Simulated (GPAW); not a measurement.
# Si K ELNES/XANES of SiOs (Pm-3m) from DFT, part 3 of 3

How does the Si K edge of SiOs (Pm-3m) move when the bonds are compressed or stretched?

GPAW 26.7.0; X-ray absorption from dipole matrix elements to empty bands, plane-wave PAW LDA.

So far. Step 4 (Spectrum with XCH, Si atom 2): The total-energy difference is 1844.36 eV. One term is added: -14.86 eV, since the hole is spin-paired here and a spin-polarised one costs that much less in the free atom (computed apart). The photon energy is then 1829.50 eV. The tabulated edge of the element is 1839 eV. The functional leaves an error in such absolute values: in the free atom LDA prices this hole 7.8 eV below PBE (computed apart), and PBE is itself good to a few eV.

### Step 8. Spectrum with XCH, Si atom 2

Shorter bonds are expected to push antibonding states and scattering resonances up, and longer ones down; the cell is scaled to test that.

Changed against the first core-hole run: volume scale from 1 to 1.03.

Contents of xas.py:

```python
import numpy as np
from ase import Atoms
from ase.parallel import parprint, paropen
from gpaw import GPAW, PW, FermiDirac, Mixer, MixerDif, setup_paths
from gpaw.test import gen
setup_paths.insert(0, '.')
gen('Si', name='fch1s', xcname='LDA', corehole=(1, 0, 1), write_xml=True)
from gpaw.mpi import world
world.barrier()

atoms = Atoms('Os8Si8',
    cell=[[5.93375582, 0, 0],
     [0, 5.93375582, 0],
     [0, 0, 5.93375582]],
    scaled_positions=[[0, 0, 0],
     [0, 0, 0.5],
     [0, 0.5, 0],
     [0.5, 0, 0],
     [0, 0.5, 0.5],
     [0.5, 0, 0.5],
     [0.5, 0.5, 0],
     [0.5, 0.5, 0.5],
     [0.25, 0.25, 0.25],
     [0.25, 0.25, 0.75],
     [0.25, 0.75, 0.25],
     [0.75, 0.25, 0.25],
     [0.25, 0.75, 0.75],
     [0.75, 0.25, 0.75],
     [0.75, 0.75, 0.25],
     [0.75, 0.75, 0.75]],
    pbc=True)
atoms.calc = calc = GPAW(legacy_gpaw=True, mode=PW(430), xc='LDA', setups={8: 'fch1s'},
    kpts={'size': (4, 4, 4), 'gamma': True}, occupations=FermiDirac(0.1),
    charge=-1, mixer=Mixer(0.1, 5, 50), maxiter=150,
    convergence={'density': 0.0001}, txt='scf.txt')
energy = atoms.get_potential_energy() + calc.get_reference_energy()
ef = calc.get_fermi_level()
out = dict(energy=energy, fermi=ef, forces=atoms.get_forces().tolist())
parprint(f'all-electron energy {energy:.4f} eV, Fermi level {ef:.4f} eV')
ev = np.array([[calc.get_eigenvalues(k, s) for k in range(len(calc.get_ibz_k_points()))] for s in range(calc.get_number_of_spins())])
out['homo'], out['lumo'], out['counts'] = ev[ev < ef].max(), ev[ev > ef].min(), sorted(set((ev < ef).sum((0, 2)).tolist()))
out['filled'] = (ev[:, 0] < ef).sum(1).tolist()

from ase.units import Ha
from gpaw.xas import dipole_matrix_elements
nb = int(calc.get_number_of_electrons() / 2) + 167
top, nb = nb, nb + 8 + nb // 12
nscf = calc.fixed_density(kpts={'size': (5, 5, 5), 'gamma': True}, nbands=nb,
    convergence={'bands': top, 'eigenstates': 1e-5}, maxiter=60, txt='nscf.txt')
cell = atoms.cell.array
ops = [cell.T @ U.T @ np.linalg.inv(cell.T) for U in nscf.wfs.kd.symmetry.op_scc]
E = np.arange(-6, 34, 0.1)
fwhm = np.interp(E, [4, 25], [0.9, 3.5])
Y, X, zero, highest = 0, 0, 1e9, 1e9
for spin in range(nscf.get_number_of_spins()):
    wfs = nscf.wfs
    A = dipole_matrix_elements(wfs.setups[8])
    eps = np.zeros((wfs.kd.nibzkpts, nb))
    d = np.zeros((3, A.shape[1], wfs.kd.nibzkpts, nb), complex)
    for kpt in wfs.kpt_u:
        if kpt.s == spin and 8 in kpt.P_ani:
            eps[kpt.k] = kpt.eps_n * Ha
            d[:, :, kpt.k] = (kpt.weight * wfs.nspins / 2) ** 0.5 * np.inner(A, kpt.P_ani[8])
    world.sum(eps)
    world.sum(d)
    T = np.einsum('amkn,bmkn->abkn', d, d.conj()).real
    T = sum(np.einsum('ai,ijkn,bj->abkn', R, T, R) for R in ops) / len(ops)
    empty = eps > ef
    zero, highest = min(zero, eps[empty].min()), min(highest, eps[:, top - 1].min())
    lines = [(eps, T, empty)] if spin == 0 else lines + [(eps, T, empty)]
for eps, T, empty in lines:
    f = np.einsum('aakn->akn', T).reshape(3, -1)
    x = eps.ravel() - zero
    w = np.interp(x, E, fwhm) / 2.35482
    g = np.exp(-0.5 * ((E[:, None] - x) / w) ** 2) / (w * (2 * np.pi) ** 0.5)
    Y = Y + (f * empty.ravel()) @ g.T
    X = X + (f * ~empty.ravel()) @ g.T
out.update(E=E.round(2).tolist(), xas=Y.tolist(), xes=X.tolist(), zero=zero, valid=highest - zero, nk=len(eps), nb=nb)
for i in range(0, len(E), 10):
    parprint(f'{E[i]:7.2f}', *(f'{v:10.3e}' for v in Y[:, i]))
import json
with paropen('out.json', 'w') as f:
    json.dump(out, f)
```

The run is started by

```sh
OMP_NUM_THREADS=1 mpirun -n 2 gpaw python xas.py
```

Numbers of over 12 decimals in the logs are rounded to 6 here.

Log:

```text
Input parameters:
  charge: -1
  convergence: {density: 0.0001}
  kpts: {gamma: True,
         size: (4, 4, 4)}
  maxiter: 150
  mixer: {backend: pulay,
          beta: 0.1,
          method: separate,
          nmaxold: 5,
          weight: 50}
  mode: {ecut: 430.0,
         name: pw}
  occupations: {fixmagmom: False,
                name: fermi-dirac,
                width: 0.1}
  setups: {8: fch1s}

Initialize ...

[...]
*p    :     0.468798
*d    :     0.000000
--------------------------------

Diagonalizing with gridspacing h=0.050

state   all-electron     PAW
-------------------------------
3s:      -0.832237    -0.832487
3p:      -0.531202    -0.531501
*d:                   -0.147046
*f:                   -0.019078
-------------------------------
all-electron energy -3810437.2387 eV, Fermi level 13.7022 eV
[...]
32.00  4.332e-06  4.332e-06  4.332e-06
  33.00  4.323e-06  4.323e-06  4.323e-06
[key lines of the parts left out:]
Converged after 20 iterations.
Dipole moment: (0.011581, 0.011581, 0.011581) |e|*Ang
Free energy:   -163.961303
Fermi level: 13.70220
```

The job ended after 6.6 min (2 MPI ranks of Arm Neoverse V2, shared host; peak memory 0.62 GiB).

```csv
E (eV),first run,this run
-2.0,0.00,0.00
-1.0,0.00,0.00
0.0,0.40,0.37
1.0,1.63,1.61
2.0,1.37,1.42
3.0,1.26,1.27
4.0,1.91,1.99
5.0,1.96,2.00
6.0,1.72,1.77
7.0,1.13,1.01
8.0,0.60,0.60
9.0,0.85,0.88
10.0,1.02,1.02
11.0,0.94,0.93
12.0,0.94,0.94
13.0,0.86,0.84
14.0,0.76,0.77
15.0,0.71,0.71
16.0,0.62,0.61
17.0,0.54,0.52
18.0,0.43,0.40
19.0,0.31,0.29
20.0,0.25,0.26
21.0,0.31,0.36
22.0,0.48,0.57
23.0,0.73,0.81
24.0,0.94,0.99
25.0,1.05,1.06
26.0,1.05,1.03
27.0,0.98,0.96
28.0,0.92,0.90
29.0,0.88,0.85
30.0,0.83,0.80
31.0,0.78,0.76
32.0,0.76,0.76
```

Against the first run the r.m.s. difference is 5 %. The highest intensity below 16 eV goes from 5.0 eV (1.96) to 4.9 eV (2.00).

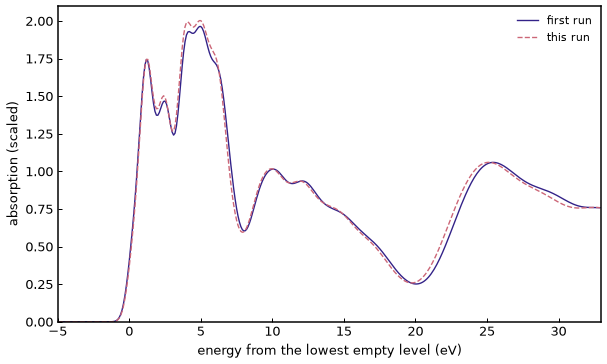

The effect of the change (volume scale from 1 to 1.03).

The photon energy of the zero moves by -0.03 eV.

### Step 9. Supercell without a hole, the energy reference

The cell changes for the next run, so it gets a reference energy of its own.

The cell differs from the one that the last finished run ended in (a 5.934 → 5.991 Å, b 5.934 → 5.991 Å, c 5.934 → 5.991 Å).

Contents of scf.py:

```python
import numpy as np
from ase import Atoms
from ase.parallel import parprint, paropen
from gpaw import GPAW, PW, FermiDirac, Mixer, MixerDif, setup_paths
from gpaw.test import gen
setup_paths.insert(0, '.')
gen('Si', name='nch1s', xcname='LDA', corehole=(1, 0, 0), write_xml=True)
from gpaw.mpi import world
world.barrier()

atoms = Atoms('Os8Si8',
    cell=[[5.99081467, 0, 0],
     [0, 5.99081467, 0],
     [0, 0, 5.99081467]],
    scaled_positions=[[0, 0, 0],
     [0, 0, 0.5],
     [0, 0.5, 0],
     [0.5, 0, 0],
     [0, 0.5, 0.5],
     [0.5, 0, 0.5],
     [0.5, 0.5, 0],
     [0.5, 0.5, 0.5],
     [0.25, 0.25, 0.25],
     [0.25, 0.25, 0.75],
     [0.25, 0.75, 0.25],
     [0.75, 0.25, 0.25],
     [0.25, 0.75, 0.75],
     [0.75, 0.25, 0.75],
     [0.75, 0.75, 0.25],
     [0.75, 0.75, 0.75]],
    pbc=True)
atoms.calc = calc = GPAW(legacy_gpaw=True, mode=PW(430), xc='LDA', setups={8: 'nch1s'},
    kpts={'size': (4, 4, 4), 'gamma': True}, occupations=FermiDirac(0.1),
    charge=0, mixer=Mixer(0.1, 5, 50), maxiter=150,
    convergence={'density': 0.0001}, txt='scf.txt')
energy = atoms.get_potential_energy() + calc.get_reference_energy()
ef = calc.get_fermi_level()
out = dict(energy=energy, fermi=ef, forces=atoms.get_forces().tolist())
parprint(f'all-electron energy {energy:.4f} eV, Fermi level {ef:.4f} eV')
ev = np.array([[calc.get_eigenvalues(k, s) for k in range(len(calc.get_ibz_k_points()))] for s in range(calc.get_number_of_spins())])
out['homo'], out['lumo'], out['counts'] = ev[ev < ef].max(), ev[ev > ef].min(), sorted(set((ev < ef).sum((0, 2)).tolist()))
out['filled'] = (ev[:, 0] < ef).sum(1).tolist()
import json
with paropen('out.json', 'w') as f:
    json.dump(out, f)
```

The run is started by

```sh
OMP_NUM_THREADS=1 mpirun -n 2 gpaw python scf.py
```

Log:

```text
Input parameters:
  convergence: {density: 0.0001}
  kpts: {gamma: True,
         size: (4, 4, 4)}
  maxiter: 150
  mixer: {backend: pulay,
          beta: 0.1,
          method: separate,
          nmaxold: 5,
          weight: 50}
  mode: {ecut: 430.0,
         name: pw}
  occupations: {fixmagmom: False,
                name: fermi-dirac,
                width: 0.1}
  setups: {8: nch1s}

Initialize ...

[...]
3s(2) :    -0.399754     1.114161
*s    :     0.600246
3p(2) :    -0.152955     1.005401
*p    :     0.847045
*d    :     0.000000
--------------------------------

Diagonalizing with gridspacing h=0.050

state   all-electron     PAW
-------------------------------
3s:      -0.399754    -0.399911
3p:      -0.152955    -0.153089
*d:                    0.032715
*f:                    0.069217
-------------------------------
all-electron energy -3812280.8776 eV, Fermi level 13.0430 eV
[key lines of the parts left out:]
Converged after 19 iterations.
Dipole moment: (0.000019, 0.000019, 0.000019) |e|*Ang
Free energy:   -154.017943
Fermi level: 13.04303
```

The job ended after 89 s (2 MPI ranks; peak memory 0.33 GiB; 2.9 min of CPU time).

Reference energy: -3812280.878 eV with the cores included.

### Step 10. Spectrum with XCH, Si atom 2

Shorter bonds are expected to push antibonding states and scattering resonances up, and longer ones down; the cell is scaled to test that.

Changed against the first core-hole run: volume scale from 1 to 1.06.

xas.py, as its differences from that of step 8:

```diff
@@ -11,5 +11,5 @@
 atoms = Atoms('Os8Si8',
-    cell=[[5.93375582, 0, 0],
-     [0, 5.93375582, 0],
-     [0, 0, 5.93375582]],
+    cell=[[5.99081467, 0, 0],
+     [0, 5.99081467, 0],
+     [0, 0, 5.99081467]],
     scaled_positions=[[0, 0, 0],
@@ -45,3 +45,3 @@
 from gpaw.xas import dipole_matrix_elements
-nb = int(calc.get_number_of_electrons() / 2) + 167
+nb = int(calc.get_number_of_electrons() / 2) + 171
 top, nb = nb, nb + 8 + nb // 12
```

The run is started by

```sh
OMP_NUM_THREADS=1 mpirun -n 2 gpaw python xas.py
```

Log:

```text
Input parameters:
  charge: -1
  convergence: {density: 0.0001}
  kpts: {gamma: True,
         size: (4, 4, 4)}
  maxiter: 150
  mixer: {backend: pulay,
          beta: 0.1,
          method: separate,
          nmaxold: 5,
          weight: 50}
  mode: {ecut: 430.0,
         name: pw}
  occupations: {fixmagmom: False,
                name: fermi-dirac,
                width: 0.1}
  setups: {8: fch1s}

Initialize ...

[...]
*p    :     0.468798
*d    :     0.000000
--------------------------------

Diagonalizing with gridspacing h=0.050

state   all-electron     PAW
-------------------------------
3s:      -0.832237    -0.832487
3p:      -0.531202    -0.531501
*d:                   -0.147046
*f:                   -0.019078
-------------------------------
all-electron energy -3810436.5810 eV, Fermi level 13.1640 eV
[...]
32.00  4.356e-06  4.356e-06  4.356e-06
  33.00  4.330e-06  4.330e-06  4.330e-06
[key lines of the parts left out:]
Converged after 18 iterations.
Dipole moment: (0.012217, 0.012217, 0.012217) |e|*Ang
Free energy:   -163.304693
Fermi level: 13.16397
```

The job ended after 6.8 min (2 MPI ranks; peak memory 0.63 GiB).

```csv
E (eV),first run,this run
-2.0,0.00,0.00
-1.0,0.00,0.01
0.0,0.40,0.47
1.0,1.63,1.74
2.0,1.37,1.52
3.0,1.26,1.37
4.0,1.91,2.03
5.0,1.96,2.03
6.0,1.72,1.70
7.0,1.13,0.74
8.0,0.60,0.64
9.0,0.85,0.96
10.0,1.02,1.00
11.0,0.94,0.93
12.0,0.94,0.92
13.0,0.86,0.82
14.0,0.76,0.77
15.0,0.71,0.68
16.0,0.62,0.57
17.0,0.54,0.48
18.0,0.43,0.35
19.0,0.31,0.27
20.0,0.25,0.30
21.0,0.31,0.46
22.0,0.48,0.70
23.0,0.73,0.92
24.0,0.94,1.05
25.0,1.05,1.06
26.0,1.05,1.00
27.0,0.98,0.93
28.0,0.92,0.86
29.0,0.88,0.80
30.0,0.83,0.76
31.0,0.78,0.76
32.0,0.76,0.77
```

The scaled spectrum changes by 14 % r.m.s. The highest intensity below 16 eV goes from 5.0 eV (1.96) to 4.7 eV (2.06).

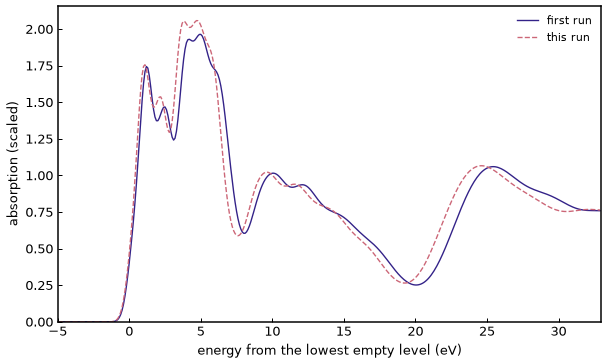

The effect of the change (volume scale from 1 to 1.06).

The photon energy of the zero moves by -0.06 eV.

### Step 11. The volumes side by side

```csv
volume,nearest distance (Å),shift of the zero (eV),maximum 1 (eV above own zero),maximum 2 (eV above own zero),maximum 3 (eV above own zero),maximum 4 (eV above own zero)
0.91,2.465,+0.12,1.2,2.8,4.7,10.4
1,2.544,+0.00,1.2,2.5,5.0,10.1
1.03,2.569,-0.03,1.2,2.4,4.9,9.9
1.06,2.594,-0.06,1.1,2.2,4.7,9.6
```

The curves, each shifted by its zero's change so that they share one photon-energy axis, counted from the zero at V × 1:

```csv
E (eV),V × 0.91,V × 1,V × 1.03,V × 1.06
-2.0,0.00,0.00,0.00,0.00
-1.0,0.00,0.00,0.00,0.01
0.0,0.25,0.40,0.40,0.53
1.0,1.54,1.63,1.64,1.75
2.0,1.35,1.37,1.43,1.53
3.0,1.30,1.26,1.27,1.42
4.0,1.44,1.91,1.99,2.03
5.0,1.84,1.96,2.00,2.01
6.0,1.61,1.72,1.76,1.65
7.0,1.42,1.13,0.98,0.71
8.0,0.87,0.60,0.60,0.66
9.0,0.73,0.85,0.89,0.97
10.0,0.98,1.02,1.02,1.00
11.0,0.98,0.94,0.93,0.93
12.0,0.92,0.94,0.93,0.91
13.0,0.91,0.86,0.84,0.81
14.0,0.83,0.76,0.77,0.77
15.0,0.70,0.71,0.71,0.67
16.0,0.64,0.62,0.60,0.57
17.0,0.60,0.54,0.51,0.47
18.0,0.52,0.43,0.39,0.34
19.0,0.41,0.31,0.29,0.27
20.0,0.30,0.25,0.26,0.31
21.0,0.23,0.31,0.37,0.48
22.0,0.26,0.48,0.58,0.72
23.0,0.40,0.73,0.82,0.93
24.0,0.63,0.94,0.99,1.05
25.0,0.88,1.05,1.06,1.06
26.0,1.05,1.05,1.03,0.99
27.0,1.06,0.98,0.96,0.92
28.0,0.98,0.92,0.90,0.86
29.0,0.90,0.88,0.85,0.80
30.0,0.88,0.83,0.79,0.76
31.0,0.89,0.78,0.76,0.76
32.0,0.86,0.76,0.76,0.77
```

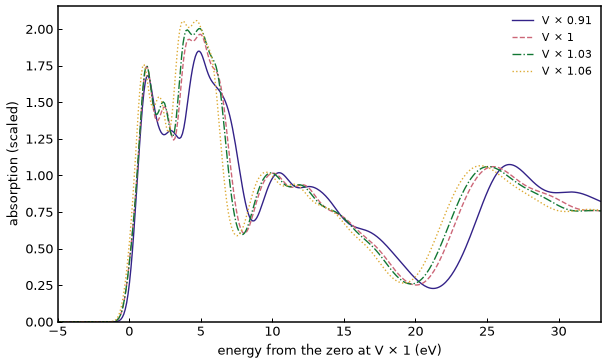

The edge at each volume, on one photon-energy scale.

### Step 12. Results

```json
{
  "absorber and edge": "Si K, atom 2 of the ground-state input (counted from 1)",
  "surroundings": "8 Os at 2.54 Å and 6 Si at 2.94 Å (cube and octahedron, as in bcc, site symmetry m-3m)",
  "highest intensity below 16 eV": "5.0 eV above the zero, height 1.96",
  "photon energy of the zero, with the added terms": "1829.5 eV (raw 1844.4 eV; LDA puts this hole about 8 eV below PBE, itself good to a few eV)"
}
```

What this shows: From V × 0.91 to V × 1.06 the nearest distance grows by 0.129 Å and the zero moves by -0.18 eV. Above their own zero, the maxima move from 1.2 to 1.1 eV, from 2.8 to 2.2 eV, from 4.7 to 4.7 eV and from 10.4 to 9.6 eV. The meshes differ between volumes, which adds to the changes. The Si K edge of atom 2, with 8 Os at 2.54 Å and 6 Si at 2.94 Å (cube and octahedron, as in bcc, site symmetry m-3m), has its highest intensity of the first 16 eV at 5.0 eV above the zero, near 1834 eV in photon energy (LDA puts this hole about 8 eV below PBE, itself good to a few eV), 2.0 times the mean level of the first 20 eV (Gaussian full width 0.9 eV up to 4 eV, rising linearly to 3.5 eV at 25 eV). The holes are only 5.9 Å apart, so the shape is probably not converged with cell size; no larger cell was run here. The structure is a computed Materials Project entry and may be a hypothetical form.

[Banner, clock and machine lines of the logs are left out without a mark of their own.]

[Logs are printed without paths, hosts, clocks, repeated set-up lines and the standing remarks that a program may print on its own settings, such as how far it seeks lower states.]

[Hosts, paths, dates, database ids (printed as entryN), source tags and the programs' standing remarks are cut or masked in the printed files.]

[Lists of maxima count a maximum above −3 eV only where it reaches 4 % of the highest in the window and stands out from its surroundings by 2 % of it (1.5 % where it reaches 55 %); shoulders and weaker maxima are passed over, and of the rest the first, up to two pre-edge ones and the few strongest are named.]
